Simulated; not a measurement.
**Geometry relaxation, with input and output: H2O**

The run: geometry relaxation of H2O. Method and program: RKS PBE0-D4/def2-TZVP.

Figures and captions count atoms from 1; the log counts them from 0 in places.

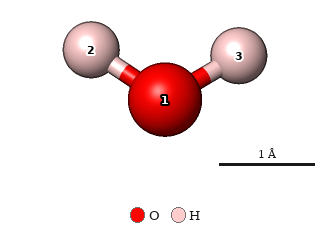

*The input geometry (ball-and-stick view, seen at a tilt; atoms are numbered from 1 in the order of the input).*

Bond lengths as drawn: H–O 0.96 Å.

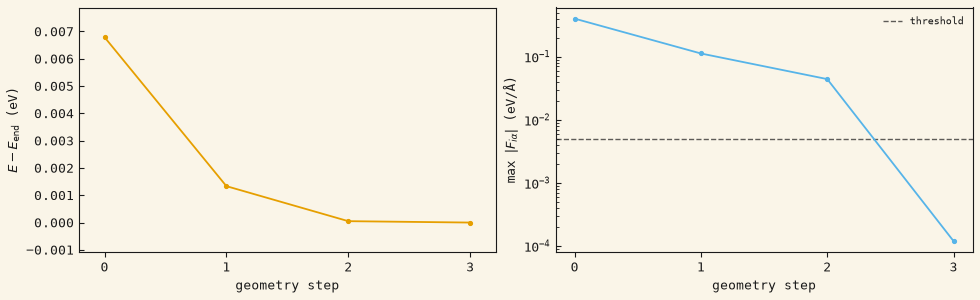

*Progress of the relaxation, step by step (the first geometry is step 0 here and step 1 in the log).*

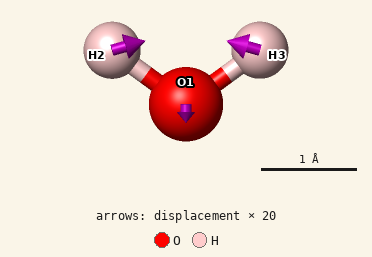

*The starting structure with the displacements as pink arrows, magnified 20 times (ball-and-stick view, seen at a tilt). The two geometries are laid on each other by the best rigid fit.*

The largest moves after the best rigid fit, 0.018 Å, are those of H2 and H3. By element the largest moves are H 0.018 Å, O 0.010 Å. Distances before and after: O1–H2 0.965 → 0.960 Å. Among the angles that change: H2–O1–H3 107.7° → 105.1°. Over 3 geometry steps the energy falls by 0.007 eV. Largest force component: 0.4 eV/Å at the start, 0.00012 eV/Å at the end. (Atoms are counted from 1 in the order of the input.)

The input and output of the run follow.

Input file
```yaml
crystal:
  periodic: [false, false, false]
  atoms:
    - {symbol: O, position_ang: [-0.060754, -0.305352, -0.999162]}
    - {symbol: H, position_ang: [-0.737633, 0.269420, -1.376430]}
    - {symbol: H, position_ang: [0.788754, -0.045371, -1.375440]}
basis:
  gaussian: {orbitals: def2-TZVP}
hamiltonian: {xc: pbe0, dispersion: d4}
relax: {f_tol: 0.005, max_steps: 200}
```

Run as:
```bash
dft run in.yaml --threads 4 --pin off --events-out ev --progress --plain --max-ram 9574MiB
```

What the program printed
```
Functional definition: PBE0
  name "PBE0"
  cite "Adamo & Barone, J. Chem. Phys. 110, 6158 (1999) doi:10.1063/1.478522"
  cite "Perdew, Burke & Ernzerhof, Phys. Rev. Lett. 77, 3865 (1996) doi:10.1103/PhysRevLett.77.3865"
  parent pbe
  parameter a = 0.25
  parameter kappa = 0.804
  parameter beta = 0.06672455060314922
  exchange = (1 - a)*pbe_x(kappa = kappa, mu = beta*pi^2/3) + a*exact_x
  correlation = pbe_c(beta = beta)
239 factors; their error is unknown
mean field evaluation 1: about -2074.4096 eV, gradient 5.0e1 eV
mean field evaluation 2: about -2069.5432 eV, gradient 7.3e1 eV
mean field evaluation 4: about -2078.3225 eV, gradient 1.7e-1 eV
mean field evaluation 8: about -2078.3262 eV, gradient 2.5e-1 eV
mean field -2078.32628426 eV, -76.3770822065 hartree, gradient 1.3e-5 eV, S^2 0.000000; 0 other end points of the search recorded, 0 dependent functions left out
the calculation of the forces begins
reference -2078.32629827 eV, -76.3770827214 hartree; 5, 5 occupied and 38, 38 virtual orbitals, 239 factors
relax step   1: F+E_penalty+E_count = -2078.33054078 eV  Δ(F+E_penalty+E_count) = +0.000e0 eV  max|allowed force component| = 4.011e-1 eV/Å  Δτ_max = 0.0000 Å  (23 SCF iters, accepted)
these checks for a lower state are left out or cut short: starts, cluster_reference, orbital_swaps, neighbouring_geometries, increment
239 factors; their error is unknown
mean field evaluation 16: about -2078.3273 eV, gradient 7.2e-1 eV
mean field -2078.33175093 eV, -76.3772831027 hartree, gradient 1.2e-5 eV, S^2 0.000000; 0 other end points of the search recorded, 0 dependent functions left out
the calculation of the forces begins
reference -2078.33176487 eV, -76.3772836153 hartree; 5, 5 occupied and 38, 38 virtual orbitals, 239 factors
relax step   2: F+E_penalty+E_count = -2078.33599911 eV  Δ(F+E_penalty+E_count) = -5.458e-3 eV  max|allowed force component| = 1.125e-1 eV/Å  Δτ_max = 0.0105 Å  (27 SCF iters, accepted)
these checks for a lower state are left out or cut short: starts, cluster_reference, orbital_swaps, neighbouring_geometries, increment
239 factors; their error is unknown
mean field -2078.33302949 eV, -76.3773300892 hartree, gradient 1.2e-5 eV, S^2 0.000000; 0 other end points of the search recorded, 0 dependent functions left out
the calculation of the forces begins
reference -2078.33304347 eV, -76.3773306029 hartree; 5, 5 occupied and 38, 38 virtual orbitals, 239 factors
relax step   3: F+E_penalty+E_count = -2078.33728191 eV  Δ(F+E_penalty+E_count) = -1.283e-3 eV  max|allowed force component| = 4.418e-2 eV/Å  Δτ_max = 0.0072 Å  (27 SCF iters, accepted)
these checks for a lower state are left out or cut short: starts, cluster_reference, orbital_swaps, neighbouring_geometries, increment
239 factors; their error is unknown
mean field evaluation 32: about -2078.3294 eV, gradient 2.8e-1 eV
mean field -2078.33307680 eV, -76.3773318276 hartree, gradient 1.2e-5 eV, S^2 0.000000; 0 other end points of the search recorded, 0 dependent functions left out
the calculation of the forces begins
reference -2078.33309080 eV, -76.3773323422 hartree; 5, 5 occupied and 38, 38 virtual orbitals, 239 factors
relax step   4: F+E_penalty+E_count = -2078.33733263 eV  Δ(F+E_penalty+E_count) = -5.072e-5 eV  max|allowed force component| = 1.204e-4 eV/Å  Δτ_max = 0.0013 Å  (26 SCF iters, accepted)
239 factors; their error is unknown
mean field -2078.33307680 eV, -76.3773318276 hartree, gradient 1.2e-5 eV, S^2 0.000000; 1 other end points of the search recorded, 0 dependent functions left out
the calculation of the forces begins
reference -2078.33309080 eV, -76.3773323422 hartree; 5, 5 occupied and 38, 38 virtual orbitals, 239 factors
Total energy: -2078.33734664 eV, -76.3774887412 hartree
Atom 0 at    -0.062269    -0.312657    -0.992567 Å, force     0.000024     0.000120    -0.000109 eV/Å
Atom 1 at    -0.719540     0.269496    -1.379716 Å, force    -0.000094    -0.000044     0.000054 eV/Å
Atom 2 at     0.772176    -0.038142    -1.378750 Å, force     0.000071    -0.000077     0.000054 eV/Å
Dipole moment:     0.065328     0.315876    -0.285147 e Å
```

Trajectory as extended XYZ (Å, eV, eV/Å), 4 frames, from step=1 to step=4
```
3
Properties=species:S:1:pos:R:3:forces:R:3 step=1 energy=-2078.33054
O    -0.0608   -0.3054   -0.9992    0.0073   0.0376  -0.0338
H    -0.7376    0.2694   -1.3764    0.3938  -0.1009   0.0173
H     0.7888   -0.0454   -1.3754   -0.4011   0.0633   0.0166
3
Properties=species:S:1:pos:R:3:forces:R:3 step=2 energy=-2078.33600
O    -0.0613   -0.3080   -0.9967   -0.0178  -0.0857   0.0774
H    -0.7273    0.2687   -1.3776    0.1125   0.0215  -0.0386
H     0.7789   -0.0419   -1.3767   -0.0946   0.0642  -0.0388
3
Properties=species:S:1:pos:R:3:forces:R:3 step=3 energy=-2078.33728
O    -0.0621   -0.3117   -0.9934   -0.0091  -0.0442   0.0399
H    -0.7203    0.2691   -1.3793   -0.0082   0.0247  -0.0200
H     0.7727   -0.0388   -1.3783    0.0173   0.0195  -0.0199
3
Properties=species:S:1:pos:R:3:forces:R:3 step=4 energy=-2078.33733
O    -0.0623   -0.3127   -0.9926    0.0000   0.0001  -0.0001
H    -0.7195    0.2695   -1.3797   -0.0001   0.0000   0.0001
H     0.7722   -0.0381   -1.3787    0.0001  -0.0001   0.0001
```

Results in brief

- outcome: converged
- total energy: −2078.3373 eV
- mean-field energy: −2078.3331 eV
- dispersion energy: −0.0043 eV
- SCF solution under orbital rotations: stable
- largest force (length of the vector) at the end: under 0.001 eV/Å
- dipole moment: 2.07 D
- hardware: 4 threads of Intel Xeon, 31 GiB of memory available, shared host
- peak memory: 0.45 GiB

Cost: the PBE0-D4/def2-TZVP relaxation behind this (3 atoms in its input) took 0.4 s of wall time on 4 threads of Intel Xeon 6975P-C. The machine was shared, so the time is rough. The program was a development build.
